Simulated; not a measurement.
# GaMe2Br (C2H6BrGa): single points with varied inputs

Aim: run GaMe2Br (C2H6BrGa) under a spread of inputs, and see what each costs and gives.

Method: the settings change from run to run; program: unnamed code, Gaussian basis.

### Step 1. The molecule

An earlier r2SCAN-D4/def2-SVP relaxation fixed the geometry.

10 atoms, charge 0, spin multiplicity 1.

Atoms are counted from 1 here; the program's logs count them from 0.

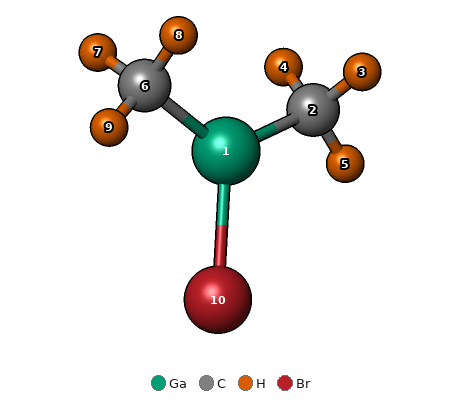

The structure; gallium teal, carbon grey, hydrogen orange, bromine red; atoms are numbered from 1 in the order of the file.

### Step 2. wB97M-V/def2-mTZVPP

Set apart from the defaults: a grid of angular degree 11.

Contents of in.yaml:

```yaml
crystal:
  periodic: [false, false, false]
  atoms:
    - {symbol: Ga, position_ang: [-0.275275, -0.467039, -0.000411]}
    - {symbol: C, position_ang: [1.672262, -0.647329, -0.002280]}
    - {symbol: H, position_ang: [2.086830, -0.230435, 0.930596]}
    - {symbol: H, position_ang: [2.108963, -0.075274, -0.837086]}
    - {symbol: H, position_ang: [1.981056, -1.698501, -0.086757]}
    - {symbol: C, position_ang: [-1.375534, 1.149998, 0.006261]}
    - {symbol: H, position_ang: [-1.238899, 1.695883, -0.942173]}
    - {symbol: H, position_ang: [-1.063254, 1.825441, 0.819163]}
    - {symbol: H, position_ang: [-2.441995, 0.912744, 0.124078]}
    - {symbol: Br, position_ang: [-1.454164, -2.465488, -0.011391]}
basis:
  gaussian: {orbitals: def2-mTZVPP, final_grid: {core_spheres: 5, valence_spheres: 4, degree: 11}}
hamiltonian: {xc: {name: wB97M-V}}
output: {forces: true}
```

On the command line:

```
> dft run in.yaml --threads 4 --pin off --events-out ev --progress --plain --max-ram 3916MiB
```

Log:

```text
Functional definition: wB97M-V
  name "wB97M-V"
  cite "Mardirossian & Head-Gordon, J. Chem. Phys. 144, 214110 (2016) doi:10.1063/1.4952647"
  cite "Becke, J. Chem. Phys. 107, 8554 (1997) doi:10.1063/1.475007"
  cite "Vydrov & Van Voorhis, J. Chem. Phys. 133, 244103 (2010) doi:10.1063/1.3521275"
  # Of w^i u^j: cxij and so on, Table III.
  parameter omega = 0.3/bohr
  parameter cx = 0.15
  parameter cx01 = 1.007
  parameter cx10 = 0.259
  parameter css00 = 0.443
  parameter css04 = -1.437
  parameter css10 = -4.535
  parameter css20 = -3.390
  parameter css43 = 4.278
  parameter cos00 = 1.000
  parameter cos10 = 1.358
  parameter cos20 = 2.924
  parameter cos21 = -8.812
  parameter cos60 = -1.390
  parameter cos61 = 9.142
  parameter b = 6.0
  parameter c = 0.01
  gx(w, u) = 1 - cx + cx01*u + cx10*w
  gss(w, u) = css00 + css04*u^4 + css10*w + css20*w^2 + css43*w^4*u^3
  gos(w, u) = cos00 + cos10*w + (cos20 + cos21*u)*w^2 + (cos60 + cos61*u)*w^6
  exchange = spin_sum(e_x_unif_sr(omega)*gx(b97_w, b97_u_x)) + cx*exact_x_sr(omega) + exact_x_lr(omega)
  correlation = spin_sum(e_c_pw_mod_same_spin*gss(b97_w, b97_u_same))
      + integral(e_c_pw_mod_opposite_spin*gos(b97_w_opposite, b97_u_opposite)) + vv10(b, c)
1294 factors; integrals over basis functions are off by at most 1.2e-3 eV
307 factors; integrals over basis functions are off by at most 6.5e-6 eV
mean field evaluation 1: about -124586.1167 eV, gradient 4.8e1 eV
mean field evaluation 2: about -124587.7955 eV, gradient 4.1e1 eV
mean field evaluation 4: about -124590.6597 eV, gradient 1.2e0 eV
mean field evaluation 8: about -124590.7504 eV, gradient 7.8e-2 eV
mean field evaluation 16: about -124590.7504 eV, gradient 5.8e-5 eV
mean field -124590.75043544 eV, -4578.6256278586 hartree, gradient 5.8e-5 eV, S^2 0.000000; 0 other end points of the search recorded, 0 dependent functions left out
the calculation of the forces begins
reference -124590.75046541 eV, -4578.6256289601 hartree; 42, 42 occupied and 98, 98 virtual orbitals, 1294 factors
Total energy: -124590.75046541 eV, -4578.6256289601 hartree
Atom 0 at    -0.275275    -0.467039    -0.000411 Å, force     0.084788     0.145129     0.009549 eV/Å
Atom 1 at     1.672262    -0.647329    -0.002280 Å, force     0.187258    -0.001125     0.078562 eV/Å
Atom 2 at     2.086830    -0.230435     0.930596 Å, force    -0.106628    -0.133318    -0.263690 eV/Å
Atom 3 at     2.108963    -0.075274    -0.837086 Å, force    -0.055536    -0.190659     0.182094 eV/Å
Atom 4 at     1.981056    -1.698501    -0.086757 Å, force    -0.042120     0.303307    -0.009957 eV/Å
Atom 5 at    -1.375534     1.149998     0.006261 Å, force    -0.115056     0.153403    -0.093621 eV/Å
Atom 6 at    -1.238899     1.695883    -0.942173 Å, force    -0.042677    -0.157794     0.275468 eV/Å
Atom 7 at    -1.063254     1.825441     0.819163 Å, force    -0.144334    -0.126523    -0.180481 eV/Å
Atom 8 at    -2.441995     0.912744     0.124078 Å, force     0.292834     0.105092     0.010575 eV/Å
Atom 9 at    -1.454164    -2.465488    -0.011391 Å, force    -0.058531    -0.097512    -0.008499 eV/Å
Dipole moment:     0.317264     0.538396     0.002095 e Å
```

It took 3.6 s on 4 threads of Arm Neoverse V2, shared host.

Largest force 0.320 eV/Å, dipole 3.00 D.

### Step 3. LC-wPBE/def2-SVPD

Set apart from the defaults: coordinates scaled by 0.96.

Contents of in.yaml:

```yaml
crystal:
  periodic: [false, false, false]
  atoms:
    - {symbol: Ga, position_ang: [-0.264264, -0.448358, -0.000395]}
    - {symbol: C, position_ang: [1.605372, -0.621436, -0.002189]}
    - {symbol: H, position_ang: [2.003357, -0.221218, 0.893372]}
    - {symbol: H, position_ang: [2.024605, -0.072263, -0.803603]}
    - {symbol: H, position_ang: [1.901814, -1.630561, -0.083287]}
    - {symbol: C, position_ang: [-1.320513, 1.103998, 0.006011]}
    - {symbol: H, position_ang: [-1.189343, 1.628048, -0.904486]}
    - {symbol: H, position_ang: [-1.020724, 1.752424, 0.786396]}
    - {symbol: H, position_ang: [-2.344316, 0.876234, 0.119115]}
    - {symbol: Br, position_ang: [-1.395997, -2.366868, -0.010935]}
basis:
  gaussian: {orbitals: def2-SVPD}
hamiltonian: {xc: {name: LC-wPBE}}
scf: {omitted_lower_state_checks: [starts]}
```

The command is unchanged.

Log:

```text
Functional definition: LC-wPBE
  name "LC-wPBE"
  cite "Vydrov & Scuseria, J. Chem. Phys. 125, 234109 (2006) doi:10.1063/1.2409292"
  cite "Heyd & Scuseria, J. Chem. Phys. 120, 7274 (2004) doi:10.1063/1.1668634"
  cite "Ernzerhof & Perdew, J. Chem. Phys. 109, 3313 (1998) doi:10.1063/1.476928"
  cite "Perdew, Burke & Ernzerhof, Phys. Rev. Lett. 77, 3865 (1996) doi:10.1103/PhysRevLett.77.3865"
  parent pbe
  parameter omega = 0.4/bohr
  exchange = pbe_x_sr(omega) + exact_x_lr(omega)
  correlation = pbe_c
these checks for a lower state are left out or cut short: starts
1576 factors; their error is unknown
643 factors; integrals over basis functions are off by at most 4.1e-5 eV
mean field evaluation 1: about -124559.2953 eV, gradient 4.8e1 eV
mean field evaluation 2: about -124561.4774 eV, gradient 3.9e1 eV
mean field evaluation 4: about -124563.8270 eV, gradient 1.2e0 eV
mean field evaluation 8: about -124563.8355 eV, gradient 3.3e-2 eV
mean field evaluation 16: about -124563.7726 eV, gradient 5.3e-5 eV
mean field -124563.77261849 eV, -4577.6342113720 hartree, gradient 5.3e-5 eV, S^2 0.000000; 0 other end points of the search recorded, 0 dependent functions left out
reference -124563.77261850 eV, -4577.6342113723 hartree; 42, 42 occupied and 125, 125 virtual orbitals, 1576 factors
Total energy: -124563.77261850 eV, -4577.6342113723 hartree
Checks for a lower state left out: starts
```

It took 1.9 s on 4 threads of Arm Neoverse V2, shared host.

### Step 4. B3LYP/cc-pVDZ

Options: density fitting with def2-universal-jkfit, a point charge of 1.00 e beside it, high accuracy.

Contents of in.yaml:

```yaml
crystal:
  periodic: [false, false, false]
  atoms:
    - {symbol: Ga, position_ang: [-0.275275, -0.467039, -0.000411]}
    - {symbol: C, position_ang: [1.672262, -0.647329, -0.002280]}
    - {symbol: H, position_ang: [2.086830, -0.230435, 0.930596]}
    - {symbol: H, position_ang: [2.108963, -0.075274, -0.837086]}
    - {symbol: H, position_ang: [1.981056, -1.698501, -0.086757]}
    - {symbol: C, position_ang: [-1.375534, 1.149998, 0.006261]}
    - {symbol: H, position_ang: [-1.238899, 1.695883, -0.942173]}
    - {symbol: H, position_ang: [-1.063254, 1.825441, 0.819163]}
    - {symbol: H, position_ang: [-2.441995, 0.912744, 0.124078]}
    - {symbol: Br, position_ang: [-1.454164, -2.465488, -0.011391]}
basis:
  gaussian: {orbitals: cc-pVDZ, fitting: {mean_field: def2-universal-jkfit}, point_charges: [{charge: 1.00, position_ang: [6.483, -0.665, -0.391]}]}
hamiltonian: {xc: {name: B3LYP}}
accuracy: high
scf: {omitted_lower_state_checks: [starts]}
output: {forces: true}
```

Same command.

Log:

```text
Functional definition: B3LYP
  name "B3LYP"
  cite "Stephens, Devlin, Chabalowski & Frisch, J. Phys. Chem. 98, 11623 (1994) doi:10.1021/j100096a001"
  cite "Becke, Phys. Rev. A 38, 3098 (1988) doi:10.1103/PhysRevA.38.3098"
  cite "Lee, Yang & Parr, Phys. Rev. B 37, 785 (1988) doi:10.1103/PhysRevB.37.785"
  cite "Vosko, Wilk & Nusair, Can. J. Phys. 58, 1200 (1980) doi:10.1139/p80-159"
  parameter a0 = 0.2
  parameter ax = 0.72
  parameter ac = 0.81
  exchange = (1 - a0 - ax)*slater_x + ax*b88_x + a0*exact_x
  correlation = (1 - ac)*vwn_rpa_c + ac*lyp_c
these checks for a lower state are left out or cut short: starts
790 factors; integrals over basis functions are off by at most 2.6e-1 eV
mean field evaluation 1: about -124588.4157 eV, gradient 6.5e1 eV
mean field evaluation 2: about -124582.7413 eV, gradient 7.5e1 eV
mean field evaluation 4: about -124598.7247 eV, gradient 3.1e0 eV
mean field evaluation 8: about -124598.7526 eV, gradient 2.0e-2 eV
mean field evaluation 16: about -124598.7526 eV, gradient 1.2e-6 eV
mean field -124598.75261528 eV, -4578.9197025437 hartree, gradient 1.2e-8 eV, S^2 0.000000; 0 other end points of the search recorded, 0 dependent functions left out
the calculation of the forces begins
reference -124598.75265987 eV, -4578.9197041822 hartree; 42, 42 occupied and 70, 70 virtual orbitals, 790 factors
Total energy: -124598.75265987 eV, -4578.9197041822 hartree
Atom 0 at    -0.275275    -0.467039    -0.000411 Å, force    -0.449881     0.030845     0.008991 eV/Å
Atom 1 at     1.672262    -0.647329    -0.002280 Å, force     0.613762    -0.047103     0.003662 eV/Å
Atom 2 at     2.086830    -0.230435     0.930596 Å, force    -0.020928     0.029326     0.089276 eV/Å
Atom 3 at     2.108963    -0.075274    -0.837086 Å, force    -0.015470     0.058939    -0.094109 eV/Å
Atom 4 at     1.981056    -1.698501    -0.086757 Å, force    -0.032875    -0.072820    -0.004310 eV/Å
Atom 5 at    -1.375534     1.149998     0.006261 Å, force    -0.043115     0.259086    -0.002419 eV/Å
Atom 6 at    -1.238899     1.695883    -0.942173 Å, force    -0.007248     0.016444    -0.031230 eV/Å
Atom 7 at    -1.063254     1.825441     0.819163 Å, force    -0.006460     0.025162     0.027030 eV/Å
Atom 8 at    -2.441995     0.912744     0.124078 Å, force     0.018809    -0.044631     0.004729 eV/Å
Atom 9 at    -1.454164    -2.465488    -0.011391 Å, force    -0.030809    -0.240206    -0.004406 eV/Å
Dipole moment:     0.040358     0.489267     0.013164 e Å
Checks for a lower state left out: starts
```

It took 2.5 s on 4 threads of Arm Neoverse V2, shared host.

Largest force 0.616 eV/Å, dipole 2.36 D.

### Step 5. SPW92/cc-pVDZ

Set apart from the defaults: atoms shaken by 0.08 Å, a grid of angular degree 47, the search for lower states set to full.

Contents of in.yaml:

```yaml
crystal:
  periodic: [false, false, false]
  atoms:
    - {symbol: Ga, position_ang: [-0.334881, -0.439624, 0.089571]}
    - {symbol: C, position_ang: [1.603129, -0.592779, -0.018850]}
    - {symbol: H, position_ang: [2.006413, -0.124114, 0.872075]}
    - {symbol: H, position_ang: [2.203470, -0.109333, -0.680245]}
    - {symbol: H, position_ang: [2.014569, -1.610951, 0.000654]}
    - {symbol: C, position_ang: [-1.307500, 1.075645, -0.055839]}
    - {symbol: H, position_ang: [-1.239877, 1.762964, -0.906646]}
    - {symbol: H, position_ang: [-0.996216, 1.698521, 0.773371]}
    - {symbol: H, position_ang: [-2.458238, 0.860956, 0.062282]}
    - {symbol: Br, position_ang: [-1.410336, -2.463659, 0.002176]}
basis:
  gaussian: {orbitals: cc-pVDZ, final_grid: {core_spheres: 20, valence_spheres: 16, degree: 47}}
hamiltonian: {xc: {name: SPW92}}
scf: {lower_state_search: full}
```

Launched as before.

Log:

```text
Functional definition: SPW92
  name "SPW92"
  cite "Dirac, Proc. Camb. Phil. Soc. 26, 376 (1930) doi:10.1017/S0305004100016108"
  cite "Slater, Phys. Rev. 81, 385 (1951) doi:10.1103/PhysRev.81.385"
  cite "Perdew & Wang, Phys. Rev. B 45, 13244 (1992) doi:10.1103/PhysRevB.45.13244"
  exchange = slater_x
  correlation = pw_c
1446 factors; their error is unknown
mean field evaluation 1: about -124379.2755 eV, gradient 8.1e1 eV
mean field evaluation 2: about -124354.6827 eV, gradient 1.1e2 eV
mean field evaluation 4: about -124394.9925 eV, gradient 9.6e0 eV
mean field evaluation 8: about -124395.2370 eV, gradient 1.6e-1 eV
mean field evaluation 16: about -124379.2334 eV, gradient 8.1e1 eV
mean field -124395.23704889 eV, -4571.4406434267 hartree, gradient 5.2e-5 eV, S^2 0.000000; 0 other end points of the search recorded, 0 dependent functions left out
reference -124395.23708506 eV, -4571.4406447559 hartree; 42, 42 occupied and 70, 70 virtual orbitals, 1446 factors
Total energy: -124395.23708506 eV, -4571.4406447559 hartree
```

Run time: 0.85 s. Hardware: 4 threads of Arm Neoverse V2, shared host.

### Step 6. The runs in one table

```tsv
level	charge	multiplicity	geometry	functions	energy (eV)	time
wB97M-V/def2-mTZVPP	0	1	relaxed	140	-124590.750	3.6 s
LC-wPBE/def2-SVPD	0	1	scaled	167	-124563.773	1.9 s
B3LYP/cc-pVDZ	0	1	relaxed, point charge	112	-124598.753	2.5 s
SPW92/cc-pVDZ	0	1	shaken	112	-124395.237	0.85 s
```

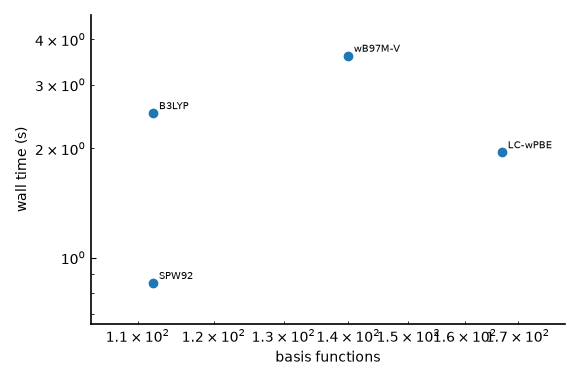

Wall time against the number of basis functions (shared host).

### Step 7. Summary of results

```
quantity                       value
    runs                           4
quickest       SPW92/cc-pVDZ, 0.85 s
 slowest  wB97M-V/def2-mTZVPP, 3.6 s
```

The runs differ in state or geometry as well as level, so their energies can't be set against each other. wB97M-V/def2-mTZVPP took 4 times as long as SPW92/cc-pVDZ. The jobs differ in tasks and options as well as level. At the r2SCAN-D4/def2-SVP geometry and in the same state, the sound runs without point charges leave forces up to 0.32 eV/Å (wB97M-V/def2-mTZVPP).
